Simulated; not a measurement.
# hypothetical TlCrO2: parallel and opposed starts, part 2 of 2

A self-consistent run ends on one state, which hangs on the start. Several orders of hypothetical TlCrO2 are therefore started and their energies compared.

Plane-wave spin-polarised DFT; first run at PBEsol with U = 2.1 eV on Cr d; each input names its own settings.

So far: Set-up; Coarse relaxation; Relaxing the structure.

### Step 4. Start 1: ferro +

Level of this step: PBEsol with U = 2.1 eV on Cr d; plane-wave spin-polarised DFT, collinear, default PAW files, self-consistent single point.

The first start has every moment pointing the same way.

File input.yaml:

```yaml
crystal:
  lattice:
    - [3.04091968, -2.4e-07, 0.0]
    - [-1.52045963, 2.63351382, 0.0]
    - [0.0, 0.0, 6.49843017]
  atoms:
    - { symbol: Cr, position: [0.0, 0.0, 0.5], spin: 3.0 }
    - { symbol: Tl, position: [0.0, 0.0, 0.0] }
    - { symbol: O, position: [0.66666667, 0.33333333, 0.64986752] }
    - { symbol: O, position: [0.33333333, 0.66666667, 0.35013248] }
magnetization:
  spin_polarized: true
kpoints:
  mp_grid: { grid: [8, 8, 4] }
hamiltonian:
  xc: pbesol
  hubbard: { sites: [{ species: Cr, l: d, u_eff: 2.1 }] }
scf:
  occupations: { method: fermi_dirac, width: 0.1 }
checkpoint:
  write: ground.run
  compress: false
  write_wavefunctions: false
  write_every: 100000
```

Command:

```
$ dft run input.yaml --threads 2 --pin off --max-ram 5120MiB --backend cpu --events-out ev --progress --plain --runs-dir out
```

Numbers of over 12 decimals in the logs are rounded to 6 here.

The log of the run:

```text
[...]
Crystal: 4 atoms, lattice volume = 52.041 Å³
Basis set: ecut = 420 eV, 993 PW (Γ)
Bands: 26, of which v1, the nominal top of the filled ones, is band 20 counted from 1 (19 counted from 0)
Symmetry: 12 space group operations
[...]
k-points: 35 of 256
[...]
Starting moments: Σ|m| = 3 μB on 1 of 4 sites
[...]
SCF iter   1: F=—  HF=-15769.658859 eV  |F-HF|=—  |Δ(HF+E_count)|=         —  Δρ=1.74e-1 (↑1.74e-1 ↓4.22e-2)  dr2=5.64e1  dr2_m=3.09e0  M=1.307 μB ∫|m|=1.878 μB  β_m=0.30  ethr=3.10e-3  ⟨swp⟩=6.0  Hψ=7452  notcnv=0
[...]
SCF iter   7: F=—  HF=-15765.560906 eV  |F-HF|=—  |Δ(HF+E_count)|=   3.82e-2  Δρ=3.77e-3 (↑3.77e-3 ↓2.06e-3)  dr2=1.26e-2  dr2_m=1.82e-3  M=2.847 μB ∫|m|=3.163 μB  β_m=0.30  ethr=2.58e-4  ⟨swp⟩=2.1  Hψ=2366  notcnv=0  defer=47
[...]
spin-set hold released at iteration 7 (site moments contracting): the magnetisation degrees of freedom join the quasi-Newton model from the next iteration; the mixer history was flushed
SCF iter   8: F=—  HF=-15765.586748 eV  |F-HF|=—  |Δ(HF+E_count)|=   2.58e-2  Δρ=2.28e-3 (↑2.28e-3 ↓1.40e-3)  dr2=4.24e-3  dr2_m=6.58e-4  M=2.863 μB ∫|m|=3.162 μB  β_m=0.65  ethr=3.23e-5  ⟨swp⟩=1.3  Hψ=2158  notcnv=0  defer=47
[...]
SCF iter  15: F=-15765.617958 eV  HF=-15765.617958 eV  |F-HF|=3.92e-8  |Δ(HF+E_count)|=   8.39e-9  Δρ=2.75e-6 (↑2.75e-6 ↓2.14e-6)  dr2=4.43e-8  dr2_m=5.43e-10  M=2.883 μB ∫|m|=3.124 μB  ethr=2.56e-10  ⟨swp⟩=2.0  Hψ=3449  notcnv=0
SCF 1 converged in 15 iterations: F = -15765.617958 eV  dr2 = 4.43e-8
[...]
SCF converged after 15 iterations
Magnetization: 2.8834 μB (20.9417 up, 18.0583 down)
Absolute magnetization: 3.1250 μB (∫|ρ↑−ρ↓|, with the PAW one-centre terms)
[...]
Per-site moments (μB) at R_I (Å): [(2.409255, 0.828179), (0.018884, 1.185494), (-0.049113, 0.828179), (-0.049113, 0.828179)]
Free energy (F): -15765.617958 eV
[...]
Internal energy: -15765.588980 eV  (E = F + TS)
E sigma→0 (E₀):  -15765.603469 eV
Entropy (-TS):   -0.028978 eV (-7.245 meV/atom)
Fermi energy:    11.813621 eV
[...]
Occupation matrices written to <dir>
```

The job ended after 4 s (2 threads of Arm Neoverse V2, shared host; peak memory 0.4 GiB; 7.6 s of CPU time).

Site moment by atom:

```tsv
atom	site moment (μB)
Cr1	2.41
Tl2	0.02
O3	-0.05
O4	-0.05
```

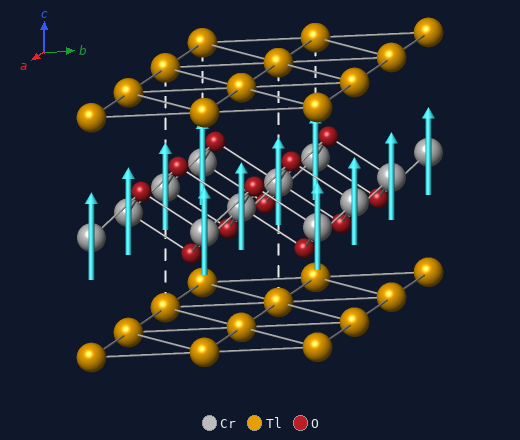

Site moment as arrows, the longest 2.41 μB. Up and down stand for the sign. Arrows give size and sign along the axis of quantisation, drawn up and down the page. 3×2×1 cells are drawn. Some periodic images of atoms are drawn too.

The run ends ferromagnetic, with moments up to 2.41 μB.

### Step 5. Start 2: antiferro q=(0,0,1/2) +−

Wavevectors q are in fractions of the reciprocal vectors of the first cell as typed.

Opposed moments come next; the k mesh has the same density, so that energies compare.

The shells start from the occupation matrices of the lowest run so far, in the hope that the orders share one orbital state.

The cell is doubled to 8 atoms to hold this order.

File input.yaml:

```yaml
crystal:
  lattice:
    - [3.04091968, -2.4e-07, 0.0]
    - [-1.52045963, 2.63351382, 0.0]
    - [0.0, 0.0, 12.99686034]
  atoms:
    - { symbol: Cr, position: [0.0, 0.0, 0.25], spin: 3.0 }
    - { symbol: Cr, position: [0.0, 0.0, 0.75], spin: -3.0 }
    - { symbol: Tl, position: [0.0, 0.0, 0.0] }
    - { symbol: Tl, position: [0.0, 0.0, 0.5] }
    - { symbol: O, position: [0.66666667, 0.33333333, 0.32493376] }
    - { symbol: O, position: [0.66666667, 0.33333333, 0.82493376] }
    - { symbol: O, position: [0.33333333, 0.66666667, 0.17506624] }
    - { symbol: O, position: [0.33333333, 0.66666667, 0.67506624] }
magnetization:
  spin_polarized: true
kpoints:
  mp_grid: { grid: [8, 8, 2] }
hamiltonian:
  xc: pbesol
  hubbard:
    occupation_matrices:
      a0_more:
        matrix:
          - [0.9389, 0.0, 0.0, 0.0, 0.0]
          - [0.0, 0.6181, 0.0, 0.0, 0.2964]
          - [0.0, 0.0, 0.6181, 0.2964, 0.0]
          - [0.0, 0.0, 0.2964, 0.722, 0.0]
          - [0.0, 0.2964, 0.0, 0.0, 0.722]
      a0_less:
        matrix:
          - [0.0879, 0.0, 0.0, 0.0, 0.0]
          - [0.0, 0.1761, 0.0, 0.0, -0.076]
          - [0.0, 0.0, 0.1761, -0.076, 0.0]
          - [0.0, 0.0, -0.076, 0.1622, 0.0]
          - [0.0, -0.076, 0.0, 0.0, 0.1622]
    sites:
      - { site: 0, l: d, u_eff: 2.1, starting_ns: [{ spin: up, occupation_matrix: a0_more }, { spin: down, occupation_matrix: a0_less }] }
      - { site: 1, l: d, u_eff: 2.1, starting_ns: [{ spin: up, occupation_matrix: a0_less }, { spin: down, occupation_matrix: a0_more }] }
scf:
  occupations: { method: fermi_dirac, width: 0.1 }
  lower_state_search: "off"
checkpoint:
  write: ground.run
  compress: false
  write_wavefunctions: false
  write_every: 100000
```

The log of the run:

```text
[...]
Crystal: 8 atoms, lattice volume = 104.083 Å³
Basis set: ecut = 420 eV, 2011 PW (Γ)
Bands: 51, of which v1, the nominal top of the filled ones, is band 39 counted from 1 (38 counted from 0)
Symmetry: 12 space group operations
[...]
k-points: 20 of 128
[...]
Starting moments: Σ|m| = 6 μB on 2 of 8 sites
Starting magnetic order: antiferromagnet; a translation exchanges its spin sublattices: spin-degenerate at every k-point
[...]
SCF iter   1: F=—  HF=-31539.632342 eV  |F-HF|=—  |Δ(HF+E_count)|=         —  Δρ=1.21e-1 (↑1.21e-1 ↓1.21e-1)  dr2=1.01e2  dr2_m=5.60e0  M=0.000 μB ∫|m|=3.771 μB  β_m=0.30  ethr=3.10e-3  ⟨swp⟩=6.0  Hψ=3730  notcnv=0  defer=7
[...]
SCF iter  15: F=-31531.239488 eV  HF=-31531.239488 eV  |F-HF|=1.46e-9  |Δ(HF+E_count)|=   1.23e-8  Δρ=9.30e-7 (↑9.30e-7 ↓9.30e-7)  dr2=2.74e-9  dr2_m=1.55e-10  M=0.000 μB ∫|m|=6.187 μB  ethr=1.28e-10  ⟨swp⟩=2.0  Hψ=1881  notcnv=0
SCF 1 converged in 15 iterations: F = -31531.239488 eV  dr2 = 2.74e-9
[...]
SCF converged after 15 iterations
Magnetization: 0.0000 μB (39.0000 up, 39.0000 down)
Absolute magnetization: 6.1904 μB (∫|ρ↑−ρ↓|, with the PAW one-centre terms)
[...]
Per-site moments (μB) at R_I (Å): [(2.406252, 0.828179), (-2.406252, 0.828179), (-6.427785091365173e-16, 1.185494), (5.224058244766889e-16, 1.185494), (-0.049706, 0.828179), (0.049706, 0.828179), (-0.049706, 0.828179), (0.049706, 0.828179)]
Free energy (F): -31531.239488 eV
[...]
Internal energy: -31531.183711 eV  (E = F + TS)
E sigma→0 (E₀):  -31531.211600 eV
Entropy (-TS):   -0.055778 eV (-6.972 meV/atom)
Fermi energy:    11.801739 eV
[...]
--- Specified on-site occupations, and those of the state reported ---
  electrons in the specified blocks: 8.7672 specified, 8.7677 found
  site 1 (l=d) ↓: largest change of an orbital's occupation 0.0010; electrons 3.6191 specified, 3.6174 found; spectral distance 0.0011
  site 0 (l=d) ↑: largest change of an orbital's occupation 0.0010; electrons 3.6191 specified, 3.6174 found; spectral distance 0.0011
[...]
Occupation matrices written to <dir>
```

Elapsed: 5 s, on 2 threads; peak memory 0.53 GiB.

Site moment by atom:

```tsv
atom	site moment (μB)
Cr1	2.41
Cr2	-2.41
Tl3	0.00
Tl4	0.00
O5	-0.05
O6	0.05
O7	-0.05
O8	0.05
```

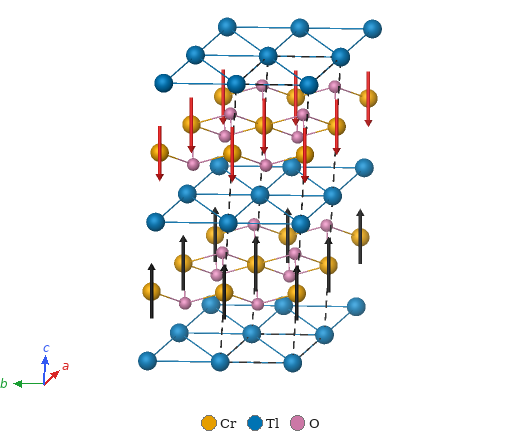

Site moment as arrows, the longest 2.41 μB. Up and down stand for the sign. Arrows give size and sign along the axis of quantisation, drawn up and down the page. The two directions have two colours. 2×2×1 cells are drawn. Some periodic images of atoms are drawn too.

The run ends antiferromagnetic, with moments up to 2.41 μB, 0.447 meV an atom below the first run in free energy.

### Step 6. Start 3: antiferro q=(0,1/2,1/2) +−

The density is converged from the given moments; the state reached depends on that start.

To compare like with like, the orbital state of the lowest run so far is carried over.

The cell is doubled to 8 atoms to hold this order.

This run holds the same structure in another cell (b 3.041 → 6.082 Å, c 12.997 → 7.175 Å, α 90.0 → 64.9°, β 90.0 → 102.2°).

File input.yaml:

```yaml
crystal:
  lattice:
    - [3.04091968, -2.4e-07, 0.0]
    - [-3.04091926, 5.26702764, 0.0]
    - [-1.52045963, 2.63351382, 6.49843017]
  atoms:
    - { symbol: Cr, position: [0.0, 0.75, 0.5], spin: 3.0 }
    - { symbol: Cr, position: [0.0, 0.25, 0.5], spin: -3.0 }
    - { symbol: Tl, position: [0.0, 0.0, 0.0] }
    - { symbol: Tl, position: [0.0, 0.5, 0.0] }
    - { symbol: O, position: [0.66666667, 0.841732905, 0.64986752] }
    - { symbol: O, position: [0.66666667, 0.341732905, 0.64986752] }
    - { symbol: O, position: [0.33333333, 0.158267095, 0.35013248] }
    - { symbol: O, position: [0.33333333, 0.658267095, 0.35013248] }
magnetization:
  spin_polarized: true
kpoints:
  mp_grid: { grid: [8, 8, 8] }
hamiltonian:
  xc: pbesol
  hubbard:
    occupation_matrices:
      a0_more:
        matrix:
          - [0.9388, 0.0, 0.0, 0.0, 0.0]
          - [0.0, 0.6174, 0.0, 0.0, 0.2959]
          - [0.0, 0.0, 0.6174, 0.2959, 0.0]
          - [0.0, 0.0, 0.2959, 0.722, 0.0]
          - [0.0, 0.2959, 0.0, 0.0, 0.722]
      a0_less:
        matrix:
          - [0.0882, 0.0, 0.0, 0.0, 0.0]
          - [0.0, 0.1765, 0.0, 0.0, -0.0761]
          - [0.0, 0.0, 0.1765, -0.0761, 0.0]
          - [0.0, 0.0, -0.0761, 0.1626, 0.0]
          - [0.0, -0.0761, 0.0, 0.0, 0.1626]
    sites:
      - { site: 0, l: d, u_eff: 2.1, starting_ns: [{ spin: up, occupation_matrix: a0_more }, { spin: down, occupation_matrix: a0_less }] }
      - { site: 1, l: d, u_eff: 2.1, starting_ns: [{ spin: up, occupation_matrix: a0_less }, { spin: down, occupation_matrix: a0_more }] }
scf:
  occupations: { method: fermi_dirac, width: 0.1 }
  lower_state_search: "off"
checkpoint:
  write: ground.run
  compress: false
  write_wavefunctions: false
  write_every: 100000
```

The log of the run:

```text
[...]
Crystal: 8 atoms, lattice volume = 104.083 Å³
Basis set: ecut = 420 eV, 2021 PW (Γ)
Bands: 51, of which v1, the nominal top of the filled ones, is band 39 counted from 1 (38 counted from 0)
Symmetry: 4 space group operations
[...]
k-points: 150 of 512
[...]
Starting moments: Σ|m| = 6 μB on 2 of 8 sites
[...]
Free energy (F): -31531.182827 eV
[...]
Internal energy: -31531.120728 eV  (E = F + TS)
E sigma→0 (E₀):  -31531.151777 eV
Entropy (-TS):   -0.062098 eV (-7.762 meV/atom)
Fermi energy:    11.639911 eV
[...]
--- Specified on-site occupations, and those of the state reported ---
  electrons in the specified blocks: 8.7680 specified, 8.7690 found
[...]
Occupation matrices written to <dir>
[key lines of the parts left out:]
SCF converged after 17 iterations
Magnetization: -0.0000 μB (39.0000 up, 39.0000 down)
```

Elapsed: 66 s, on 2 threads; peak memory 1.4 GiB.

Site moment by atom:

```tsv
atom	site moment (μB)
Cr1	2.36
Cr2	-2.36
Tl3	0.00
Tl4	0.00
O5	-0.01
O6	0.01
O7	0.01
O8	-0.01
```

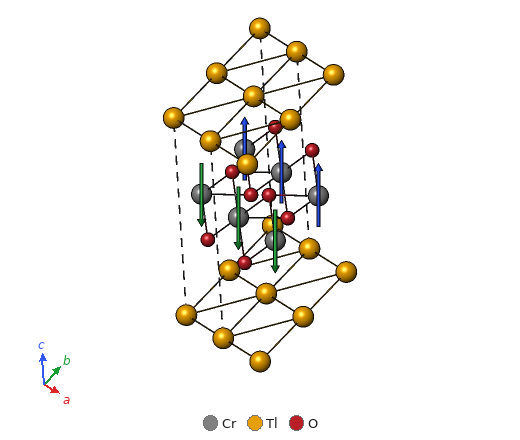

Site moment as arrows, the longest 2.36 μB. Up and down stand for the sign. Arrows give size and sign along the axis of quantisation, drawn up and down the page. The two directions have two colours. 2×1×1 cells are drawn. Some periodic images of atoms are drawn too.

The run ends antiferromagnetic, with moments up to 2.36 μB, 6.64 meV an atom above the first run in free energy.

### Step 7. Start 4: antiferro q=(0,1/2,0) +−

The density is converged from the given moments; the state reached depends on that start.

To compare like with like, the orbital state of the lowest run so far is carried over.

The cell is doubled to 8 atoms to hold this order.

This run holds the same structure in another cell (c 7.175 → 6.498 Å, α 64.9 → 90.0°, β 102.2 → 90.0°).

input.yaml, the sections that differ from step 6:

```yaml
crystal:
  lattice:
    - [3.04091968, -2.4e-07, 0.0]
    - [-3.04091926, 5.26702764, 0.0]
    - [0.0, 0.0, 6.49843017]
  atoms:
    - { symbol: Cr, position: [0.0, 0.0, 0.5], spin: 3.0 }
    - { symbol: Cr, position: [0.0, 0.5, 0.5], spin: -3.0 }
    - { symbol: Tl, position: [0.0, 0.0, 0.0] }
    - { symbol: Tl, position: [0.0, 0.5, 0.0] }
    - { symbol: O, position: [0.66666667, 0.166666665, 0.64986752] }
    - { symbol: O, position: [0.66666667, 0.666666665, 0.64986752] }
    - { symbol: O, position: [0.33333333, 0.333333335, 0.35013248] }
    - { symbol: O, position: [0.33333333, 0.833333335, 0.35013248] }
kpoints:
  mp_grid: { grid: [8, 4, 4] }
# magnetization, hamiltonian, scf, checkpoint: as in step 6
```

The log of the run:

```text
[...]
Crystal: 8 atoms, lattice volume = 104.083 Å³
Basis set: ecut = 420 eV, 2003 PW (Γ)
Bands: 51, of which v1, the nominal top of the filled ones, is band 39 counted from 1 (38 counted from 0)
Symmetry: 4 space group operations
[...]
k-points: 46 of 128
[...]
Starting moments: Σ|m| = 6 μB on 2 of 8 sites
[...]
Free energy (F): -31531.188115 eV
[...]
Internal energy: -31531.132441 eV  (E = F + TS)
E sigma→0 (E₀):  -31531.160278 eV
Entropy (-TS):   -0.055674 eV (-6.959 meV/atom)
Fermi energy:    11.634538 eV
[...]
--- Specified on-site occupations, and those of the state reported ---
  electrons in the specified blocks: 8.7680 specified, 8.7698 found
[...]
Occupation matrices written to <dir>
[key lines of the parts left out:]
SCF converged after 17 iterations
Magnetization: -0.0000 μB (39.0000 up, 39.0000 down)
```

Run time: 19 s. Hardware: 2 threads; peak memory 0.71 GiB; 38 s of CPU time.

The run ends antiferromagnetic, with moments up to 2.36 μB, 5.98 meV an atom above the first run in free energy.

### Step 8. Order 5, typed as ferro +

The same order again, its shells started from the orbital state of the lowest run.

File input.yaml:

```yaml
crystal:
  lattice:
    - [3.04091968, -2.4e-07, 0.0]
    - [-1.52045963, 2.63351382, 0.0]
    - [0.0, 0.0, 6.49843017]
  atoms:
    - { symbol: Cr, position: [0.0, 0.0, 0.5], spin: 3.0 }
    - { symbol: Tl, position: [0.0, 0.0, 0.0] }
    - { symbol: O, position: [0.66666667, 0.33333333, 0.64986752] }
    - { symbol: O, position: [0.33333333, 0.66666667, 0.35013248] }
magnetization:
  spin_polarized: true
kpoints:
  mp_grid: { grid: [8, 8, 4] }
hamiltonian:
  xc: pbesol
  hubbard:
    occupation_matrices:
      a0_more:
        matrix:
          - [0.9388, 0.0, 0.0, 0.0, 0.0]
          - [0.0, 0.6174, 0.0, 0.0, 0.2959]
          - [0.0, 0.0, 0.6174, 0.2959, 0.0]
          - [0.0, 0.0, 0.2959, 0.722, 0.0]
          - [0.0, 0.2959, 0.0, 0.0, 0.722]
      a0_less:
        matrix:
          - [0.0882, 0.0, 0.0, 0.0, 0.0]
          - [0.0, 0.1765, 0.0, 0.0, -0.0761]
          - [0.0, 0.0, 0.1765, -0.0761, 0.0]
          - [0.0, 0.0, -0.0761, 0.1626, 0.0]
          - [0.0, -0.0761, 0.0, 0.0, 0.1626]
    sites:
      - { site: 0, l: d, u_eff: 2.1, starting_ns: [{ spin: up, occupation_matrix: a0_more }, { spin: down, occupation_matrix: a0_less }] }
scf:
  occupations: { method: fermi_dirac, width: 0.1 }
  lower_state_search: "off"
checkpoint:
  write: ground.run
  compress: false
  write_wavefunctions: false
  write_every: 100000
```

The log of the run:

```text
[...]
Crystal: 4 atoms, lattice volume = 52.041 Å³
Basis set: ecut = 420 eV, 993 PW (Γ)
Bands: 26, of which v1, the nominal top of the filled ones, is band 20 counted from 1 (19 counted from 0)
Symmetry: 12 space group operations
[...]
k-points: 35 of 256
[...]
Starting moments: Σ|m| = 3 μB on 1 of 4 sites
[...]
Free energy (F): -15765.617958 eV
[...]
Internal energy: -15765.588986 eV  (E = F + TS)
E sigma→0 (E₀):  -15765.603472 eV
Entropy (-TS):   -0.028972 eV (-7.243 meV/atom)
Fermi energy:    11.813575 eV
[...]
--- Specified on-site occupations, and those of the state reported ---
  electrons in the specified blocks: 4.3840 specified, 4.3838 found
[...]
Occupation matrices written to <dir>
[key lines of the parts left out:]
SCF converged after 15 iterations
Magnetization: 2.8834 μB (20.9417 up, 18.0583 down)
```

The job ended after 4.3 s (2 threads; peak memory 0.4 GiB).

The run ends ferromagnetic, with moments up to 2.41 μB.

It ends on the same state as the earlier run of this order.

### Step 9. Ranking

Lowest of the starts tried; no proof of the ground state. Ranking, by row:

```tsv
typed order	final state	order kept	energy over the lowest (meV an atom)	energy (meV a magnetic atom)	largest moment (μB)	net moment (μB a cell)	atoms
antiferro q=(0,0,1/2) +-	antiferromagnetic	yes	0	0	2.406	0	8
ferro +	ferromagnetic	yes	0.447	1.786	2.409	2.883	4
antiferro q=(0,1/2,0) +-	antiferromagnetic	yes	6.422	25.69	2.358	0	8
antiferro q=(0,1/2,1/2) +-	antiferromagnetic	yes	7.083	28.33	2.356	0	8
```

### Step 10. Check by the couplings

Couplings from a run on the lowest state (constrained moments), for some of the shells:

```tsv
pair	distance (Å)	mean J (meV)	range within the shell (meV)
Cr–Cr	3.04	3.87	0
Cr–Cr	5.27	-0.0881	0
Cr–Cr	6.08	0.0722	0
Cr–Cr	6.50	0.244	0
Cr–Cr	7.17	-0.00274	0
Cr–Cr	8.05	-0.0516	0
Cr–Cr	8.36	-0.0539	0.14
Cr–Cr	8.90	0.0174	0
```

With E = −Σ J e·e over ordered pairs, summed pair by pair out to 10.96 Å, the orders cost (meV a magnetic atom):

```tsv
typed order	self-consistent	from the couplings
antiferro q=(0,0,1/2) +-	0.0	0.0
ferro +	1.8	0.9
antiferro q=(0,1/2,0) +-	25.7	29.0
antiferro q=(0,1/2,1/2) +-	28.3	31.1
```

### Step 11. Results

```yaml
lowest_state_found: antiferromagnetic (typed antiferro q=(0,0,1/2) +−)
largest_site_moment_in_that_state: 2.41 μB
net_moment_a_cell_in_that_state: 0 μB
next_state: ferromagnetic, 1.79 meV a magnetic atom higher
```

Of the runs that finished, the antiferromagnetic state from the start «antiferro q=(0,0,1/2) +−» lies lowest, with moments up to 2.41 μB, 1.8 meV a magnetic atom below the next, a ferromagnetic state. The two lowest states lie so close that the mesh, the functional or spin–orbit coupling could swap them. The moments on Cr change by no more than 3 % between the orders, so they keep their size. The couplings rank the orders as the self-consistent runs do; the largest miss is 3.27 meV, on an order at 25.7 meV. These are free energies at a smearing of 0.1 eV. Over both relaxations the volume changed by -34.0 %. The shortest Cr–Cr distance went from 3.61 to 3.04 Å.

What this leaves open: The k meshes of the cells are not all equivalent, which blurs small differences. Only free energies at a smearing of 0.1 eV are compared; with states at the Fermi level the differences shift at zero width. Only the starts of this study were tried, which is no proof of the ground state: further patterns and wavevectors are not in the ranking. The program's own search for lower states was off in the run that this rests on. This state has no gap, for one spin at least. Whether the real crystal is a metal was not checked: correlation or a distortion that this level or cell lacks can open a gap in such compounds, and a U can create order in a metal. The compound is invented; its stability against other structures was not tested.

[Logs and program files are shortened in this print: banners, set-up blocks, solver, clock and traceback lines can be left out without a mark of their own.]

[Logs are printed without paths, hosts, clocks, repeated set-up lines and the standing remarks that a program may print on its own settings, such as how far it seeks lower states.]

[Hosts, paths, dates, database ids (printed as entryN), source tags and the programs' standing remarks are cut or masked in the printed files.]

[Where a cell is said to come from a database of computed structures, the database is the Materials Project.]
